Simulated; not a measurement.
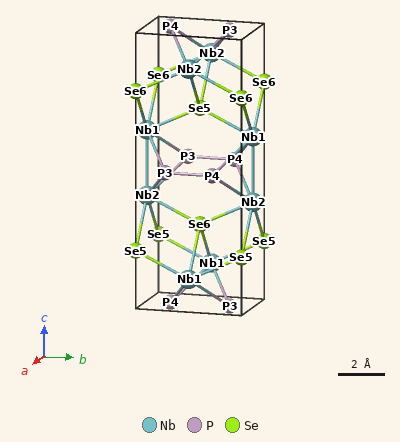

**Figure 1.** The input geometry (ball-and-stick view of the cell 2 times as large as that of the calculation, set on its symmetry axes, seen slightly off an axis; atoms are numbered from 1 in the order of the input).

**Single-point calculation of NbPSe**

- system: NbPSe (Immm, 6 atoms in the cell)
- method: DFT r2SCAN, scalar-relativistic, plane waves, PAW, no spin polarisation

The structure derives from an entry of the Crystallography Open Database. Figures and captions count atoms from 1; the log counts them from 0 in places.

Input file:
```yaml
crystal:
  lattice:
    - [-1.7309999337, 2.4104999076, 6.1649997637]
    - [1.7309999337, -2.4104999076, 6.1649997637]
    - [1.7309999337, 2.4104999076, -6.1649997637]
  atoms:
    - { symbol: Nb, position: [0.6188, 0.1188, 0.5] }
    - { symbol: Nb, position: [0.3812, 0.8812, 0.5] }
    - { symbol: P, position: [0.779, 0.5, 0.279] }
    - { symbol: P, position: [0.221, 0.5, 0.721] }
    - { symbol: Se, position: [0.211, 0.211, 0.0] }
    - { symbol: Se, position: [0.789, 0.789, 0.0] }
basis:
  ecutwfc: 500
  ecutrho_ratio: 4
kpoints:
  mp_grid: { grid: [10, 10, 10] }
hamiltonian:
  xc: r2scan
scf:
  occupations: { method: gaussian, width: 0.05 }
output:
  forces: true
  stress: true
  eigenvalues: true
```

Launched with:
```bash
dft run input.yaml --threads 8 --pin off --max-ram 15360MiB --backend cpu --events-out ev --progress --plain --runs-dir out
```

The program's output:
```
basis.fft_grid_basis auto: the FFT boxes are laid along the combinations [[1, 0, 1], [0, 1, 1], [0, 0, 1]] of the cell's own vectors, 4.821, 3.462 and 6.842 Å long. The dense box has 36×27×50 points. Along the cell's own vectors, as sized, it would have 50×50×50, 2.57 times as many. Of the 8 symmetry operations that the crystal satisfies within crystal.symmetry.tolerance (time reversal apart; of a slab, those that keep its plane) the dense box along the cell's own vectors carries 8, and the one as laid loses 6 of those. basis.fft_grid_basis: typed keeps the cell's own vectors: state it where this run's energies or levels are differenced outside the engine with another run's, or held beside a run that keeps those vectors.
Engine: dft, x86_64-unknown-linux-gnu
Pseudopotentials: kind: paw
Pseudopotential: Nb, paw, valence charge 13, recommended cutoff 500 eV (meta_gga), Nb.paw
Pseudopotential: P, paw, valence charge 5, recommended cutoff 500 eV (meta_gga), P.paw
Pseudopotential: Se, paw, valence charge 16, recommended cutoff 500 eV (meta_gga), Se.paw
Functional definition: r2SCAN
  parameter k0 = 0.174
  parameter k1 = 0.065
  parameter a1 = 4.9479
  exchange = r2scan_x(k0 = k0, k1 = k1, a1 = a1)
  correlation = r2scan_c
Crystal: 6 atoms, lattice volume = 102.896 Å³
Basis set: ecut = 500 eV, 2653 PW (Γ), FFT grids on a1+a3, a2+a3, a3, exchange–correlation on 144×108×200 points (64 copies of the dense FFT grid, shifted against one another)
Bands: 41, of which v1, the nominal top of the filled ones, is band 34 counted from 1 (33 counted from 0)
Symmetry: 8 space group operations
Space group: Immm (ITA 71), of the structure as read, at distance tolerance 4.7e-5 Å
k-points: 171 of 1000
Non-local potential: Nb, projectors of the file, l = 0: 3, l = 1: 2, l = 2: 2, l = 3: 1
Non-local potential: P, projectors of the file, l = 0: 2, l = 1: 2, l = 2: 2
Non-local potential: Se, projectors of the file, l = 0: 2, l = 1: 2, l = 2: 3, l = 3: 1
PAW form: soft (Blöchl's): semilocal exchange-correlation on the pseudo side does not see the compensation charge
PAW frozen core: Nb, regenerated for the run's functional (the file was generated under x = pbe(κ = 0.804, μ = 0.2195149727645171), c = pbe(β = 0.06672455060314922))
PAW frozen core: P, regenerated for the run's functional (the file was generated under x = pbe(κ = 0.804, μ = 0.2195149727645171), c = pbe(β = 0.06672455060314922))
PAW frozen core: Se, regenerated for the run's functional (the file was generated under x = pbe(κ = 0.804, μ = 0.2195149727645171), c = pbe(β = 0.06672455060314922))
PAW one-centre angular grid: Nb, 590 points (default); XC on 160 Gauss nodes
PAW one-centre angular grid: P, 302 points (default); XC on 160 Gauss nodes
PAW one-centre angular grid: Se, 590 points (default); XC on 160 Gauss nodes
Initial density: superposition of atomic densities (neutral atoms: chi_scale 0, normalization atom), corrected by the library's trained network
Initial wavefunctions: pseudopotential atomic-orbital guess
Functional: x = r2scan, c = r2scan; τ floored in thin density (d = 2e-4 eV/Å³)
SCF iter   1: F=—  HF=-21606.611874 eV  |F-HF|=—  |Δ(HF+E_count)|=         —  Δρ=1.37e-2  dr2=3.34e-1  dr2_τ=7.21e-2  ethr=1.77e-3  ⟨swp⟩=7.2  Hψ=29047  notcnv=0
preconditioner: auto → Kerker (q_TF=auto, 2.546 Å⁻¹)  [metal: Δε(μ)=0.001 eV  Ē_g=8.207 eV  σ=0.050 eV  W_gap=0.01  n_scr=32 (ndim 8)  ℏωp=20.7 eV  f_vac=0.000  D(μ)=2.69/eV (n_scr^D=16)]
SCF iter   2: F=—  HF=-21606.650030 eV  |F-HF|=—  |Δ(HF+E_count)|=   3.82e-2  Δρ=5.74e-3  dr2=3.73e-2  dr2_τ=7.08e-3  ethr=4.91e-4  ⟨swp⟩=2.8  Hψ=11586  notcnv=0  defer=272
SCF iter   3: F=—  HF=-21606.653154 eV  |F-HF|=—  |Δ(HF+E_count)|=   3.12e-3  Δρ=2.52e-3  dr2=6.76e-3  dr2_τ=2.21e-4  ethr=5.49e-5  ⟨swp⟩=2.4  Hψ=10884  notcnv=0  defer=272
SCF iter   4: F=—  HF=-21606.654435 eV  |F-HF|=—  |Δ(HF+E_count)|=   1.28e-3  Δρ=6.22e-4  dr2=2.94e-4  dr2_τ=5.28e-5  ethr=9.94e-6  ⟨swp⟩=2.1  Hψ=9361  notcnv=0  defer=272
SCF iter   5: F=—  HF=-21606.654494 eV  |F-HF|=—  |Δ(HF+E_count)|=   5.96e-5  Δρ=2.60e-4  dr2=6.26e-5  dr2_τ=3.59e-6  ethr=4.32e-7  ⟨swp⟩=2.0  Hψ=12226  notcnv=0  defer=272
SCF iter   6: F=—  HF=-21606.654527 eV  |F-HF|=—  |Δ(HF+E_count)|=   3.32e-5  Δρ=6.34e-5  dr2=4.10e-6  dr2_τ=1.67e-7  ethr=9.21e-8  ⟨swp⟩=2.0  Hψ=9565  notcnv=0  defer=272
SCF iter   7: F=—  HF=-21606.654529 eV  |F-HF|=—  |Δ(HF+E_count)|=   1.88e-6  Δρ=1.36e-5  dr2=4.09e-7  dr2_τ=3.28e-8  ethr=6.02e-9  ⟨swp⟩=2.0  Hψ=9506  notcnv=0  defer=272
SCF iter   8: F=-21606.654529 eV  HF=-21606.654529 eV  |F-HF|=1.93e-8  |Δ(HF+E_count)|=   3.08e-8  Δρ=3.75e-6  dr2=4.04e-8  dr2_τ=7.42e-10  ethr=1.47e-10  ⟨swp⟩=10.6  Hψ=28261  notcnv=0
SCF 1 converged in 8 iterations: F = -21606.654529 eV  dr2 = 4.04e-8
  greatest PAW one-centre occupation: 1.000 electrons in one spin orbital (limit 2), on the Nb atom at site 1 (counted from 0), in its partial waves of l = 0
```

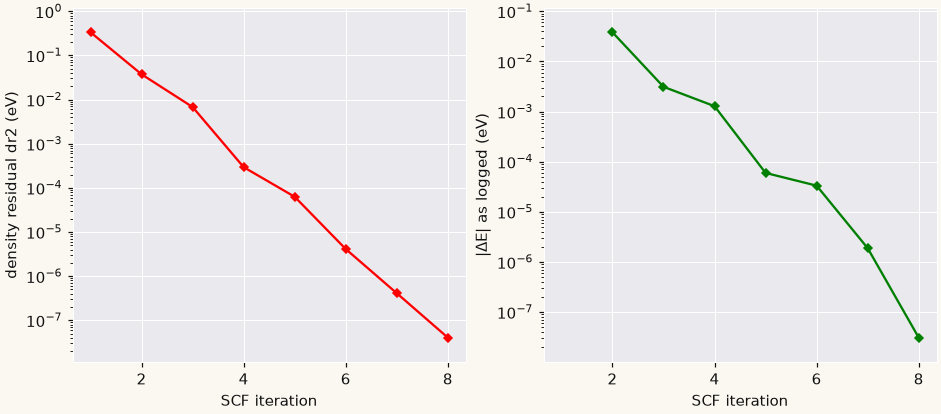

**Figure 2.** Convergence of the self-consistent field: density residual dr2 and size of the energy change against the SCF iteration. The residual falls at every step.

```
SCF converged after 8 iterations
Free energy (F): -21606.654529 eV
Harris-Foulkes:  -21606.654529 eV  (|F-HF|=1.93e-8)
Internal energy: -21606.650298 eV  (E = F + TS)
E sigma→0 (E₀):  -21606.652414 eV
Entropy (-TS):   -0.004231 eV (-0.705 meV/atom)
Fermi energy:    14.550994 eV
--- Per-component energies (eV) ---
  E_band       = -827.384264
  E_kinetic    = 1172.194659
  E_local      = -6577.323765  (includes V_loc(G=0)·N_el)
  E_nonlocal   = -887.653858
  E_hartree    = 3028.661016
  E_xc         = -657.672132
  E_vxc        = -820.768560  (∫ρ·V_xc dr)
  E_paw        = -11181.078400  (= ΣΔE_a)
  E_vpaw       = 183.568735  (= ΣTr[D̂ρ^β])
  E_aug_tail   = -0.000408  (compensation charges beyond the density's cutoff)
  E_vtau       = 45.282405  (kinetic-family band-sum trace: ∫τ·v_τ [+ j·A + Jᵃ·Aᵃ] dr)
  E_ewald      = -6499.681323
  E_core_change = -4.096086  (= ΣΔE_core)
  E_smearing   = -0.004231  (= −TS)
  E_closure    = -0.000000  (closes the sum)
  Σ components = -21606.654529   (vs F -21606.654529, Δ=0.00e0)
--- Forces (eV/Å), atoms counted from 1 ---
  atom   1  Nb     0.00000000    -0.00000000    -1.00035215
  atom   2  Nb    -0.00000000     0.00000000     1.00035215
  atom   3  P     -0.00000000    -1.63954290     0.00000000
  atom   4  P      0.00000000     1.63954290    -0.00000000
  atom   5  Se    -0.00000000     0.00000000     0.27821008
  atom   6  Se     0.00000000    -0.00000000    -0.27821008
  max |Σ_I F_I| component: 2.22e-16 eV/Å
--- Stress (GPa, compression-positive) ---
        1.942317       0.000000      -0.000000
        0.000000       4.009975       0.000000
       -0.000000       0.000000       2.026791
  P = ⅓ Tr σ = 2.6597 GPa (26.597 kbar)
--- Band table (eV; the first three rows and the last of 171) ---
  k-point 0: bands = ["-43.2406", "-43.1953", "-34.7148", "-34.7136", "-34.7128", "-34.7120", "-34.6835", "-34.6751", "-34.6747", "-34.6739", "-34.6658", "-34.6634", "-18.7492", "-18.6996", "-18.6555", "-18.5310", "-18.4835", "-18.3006", "-1.7629", "0.6384", "0.9284", "5.3833", "6.4642", "7.1625", "7.7068", "10.4314", "10.4452", "11.0021", "12.0278", "12.3421", "12.5357", "12.5656", "13.0762", "14.3461", "14.5704", "14.7621", "15.6079", "16.4838", "16.5225", "16.9424", "16.9751"]
  k-point 1: bands = ["-43.2394", "-43.1942", "-34.7150", "-34.7139", "-34.7125", "-34.7119", "-34.6832", "-34.6755", "-34.6747", "-34.6740", "-34.6655", "-34.6633", "-18.7446", "-18.6987", "-18.6541", "-18.5503", "-18.5004", "-18.2995", "-1.6009", "0.6930", "0.8804", "4.8562", "7.1373", "7.1570", "8.0517", "10.1157", "10.4040", "10.7900", "11.9949", "12.0137", "12.3708", "12.3835", "12.5830", "14.3055", "14.4762", "14.8743", "15.8525", "16.5553", "16.5912", "16.8212", "17.2634"]
  k-point 2: bands = ["-43.2363", "-43.1914", "-34.7152", "-34.7144", "-34.7122", "-34.7117", "-34.6821", "-34.6765", "-34.6747", "-34.6743", "-34.6646", "-34.6630", "-18.7325", "-18.6963", "-18.6507", "-18.6003", "-18.5443", "-18.2969", "-1.1437", "0.7576", "0.8488", "4.1674", "7.4469", "8.2800", "8.2815", "9.4603", "10.1918", "10.7317", "11.0121", "11.5410", "11.8594", "12.0256", "12.3295", "13.7785", "14.9177", "15.1154", "16.2601", "16.5659", "16.5704", "17.0834", "17.4075"]
  k-point 170: bands = ["-43.2398", "-43.1961", "-34.7148", "-34.7136", "-34.7128", "-34.7120", "-34.6835", "-34.6751", "-34.6747", "-34.6739", "-34.6658", "-34.6634", "-18.7231", "-18.7098", "-18.6452", "-18.5348", "-18.4796", "-18.3290", "-1.3486", "-0.3631", "1.3014", "5.3894", "6.9338", "7.6588", "8.6359", "9.7641", "9.9269", "10.3154", "11.3655", "12.0047", "12.4927", "12.6409", "13.0835", "13.5424", "14.3135", "15.3611", "15.8165", "16.3507", "17.1589", "17.3904", "17.5707"]
```

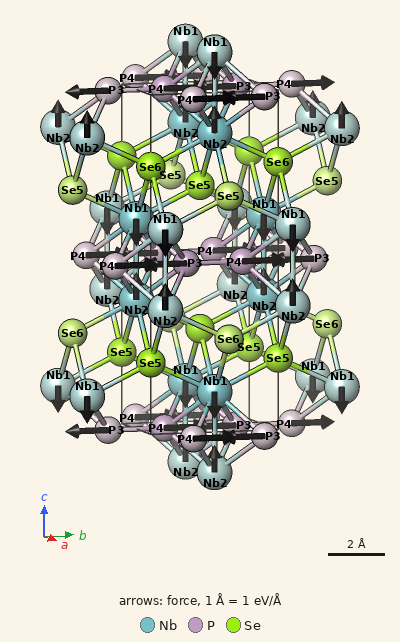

**Figure 3.** Forces on the atoms as black arrows (ball-and-stick view of the cell 2 times as large as that of the calculation, set on its symmetry axes, seen slightly off an axis; neighbours outside the cell are drawn fainter; atoms are numbered from 1 in the order of the input). The largest act on P3, P4 (1.64 eV/Å); Nb1, Nb2 (1.00 eV/Å). The geometry is not a stationary point of this energy.

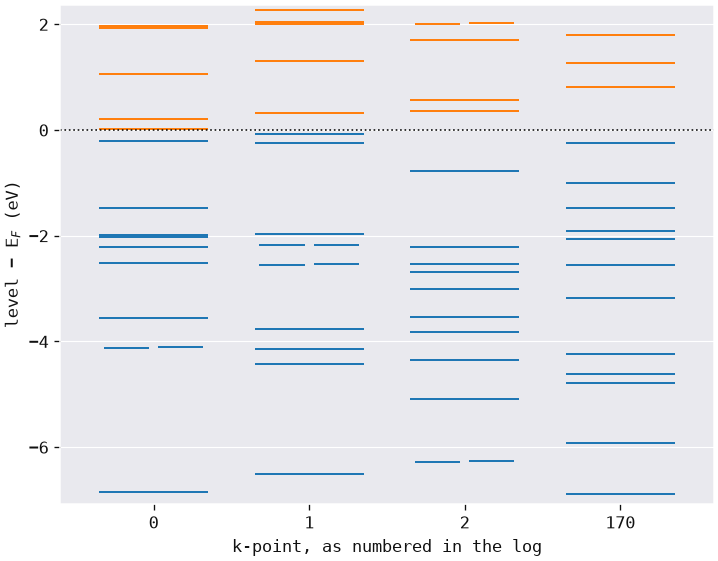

**Figure 4.** Kohn–Sham levels near the Fermi level (dotted) at the few k-points that the log prints; levels within 0.02 eV of each other stand side by side. The system is metallic on the full mesh.

Key numbers:

| quantity | value |
| --- | --- |
| outcome | converged |
| space group (tolerance 0.01 Å) | Immm (71) |
| electrons treated | 68 |
| free energy | −21606.6545 eV |
| Fermi energy | 14.551 eV |
| gap on the k-point mesh | none (metallic) |
| pressure | 2.66 GPa |
| largest force (length of the vector) | 1.640 eV/Å |
| hardware | 8 threads of AMD EPYC (Zen 3), 32 GiB of memory available, shared host |
| wall time | 9.7 s (CPU time 74 s) |
| peak memory | 1.2 GiB |
